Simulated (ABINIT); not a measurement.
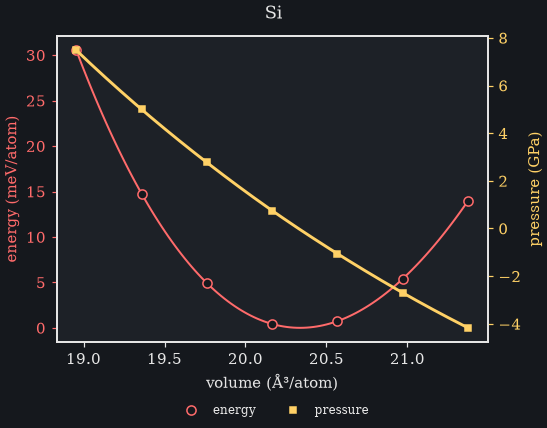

The plot gives the computed energy and pressure against volume for Si, space group Fd-3m (No. 227).

Cell as given: a = 3.849 Å, b = 3.849 Å, c = 3.849 Å, α = 60.00°, β = 60.00°, γ = 60.00°; 2 atoms.

Calculation (ABINIT 10.8.3): plane-wave DFT, no spin polarisation; energies at scaled volumes of the given cell, shape and fractions fixed, counted from the fit's minimum, third-order Birch-Murnaghan fit. Level: r2SCAN.

| setting | value |
| --- | --- |
| k mesh | 8×8×8 |
| occupations | Fermi–Dirac |
| smearing width | 0.05 eV |
| potentials | SG15 NC PBE v1.2 |
| wave cutoff | 598.7 eV |

The numbers behind the figure:

```json
{"volume (Å³/atom)": "18.95", "energy (meV/atom)": "30.54", "pressure (GPa)": "7.48"}
{"volume (Å³/atom)": "19.36", "energy (meV/atom)": "14.77", "pressure (GPa)": "5.00"}
{"volume (Å³/atom)": "19.76", "energy (meV/atom)": "4.93", "pressure (GPa)": "2.77"}
{"volume (Å³/atom)": "20.16", "energy (meV/atom)": "0.42", "pressure (GPa)": "0.75"}
{"volume (Å³/atom)": "20.57", "energy (meV/atom)": "0.75", "pressure (GPa)": "-1.06"}
{"volume (Å³/atom)": "20.97", "energy (meV/atom)": "5.40", "pressure (GPa)": "-2.70"}
{"volume (Å³/atom)": "21.37", "energy (meV/atom)": "13.98", "pressure (GPa)": "-4.17"}
```

Keep in mind: meta gga on norm conserving file of another functional; pressures at fixed basis lie under the slope of the energies.

Time and hardware: the r2SCAN equation of state behind this (2 atoms in its input) took 51 s (wall time) on 4 MPI ranks of Arm Neoverse V1. The command was `mpirun --bind-to none -np 4 abinit run.abi > log 2>&1`. The host was shared, so the time is rough.
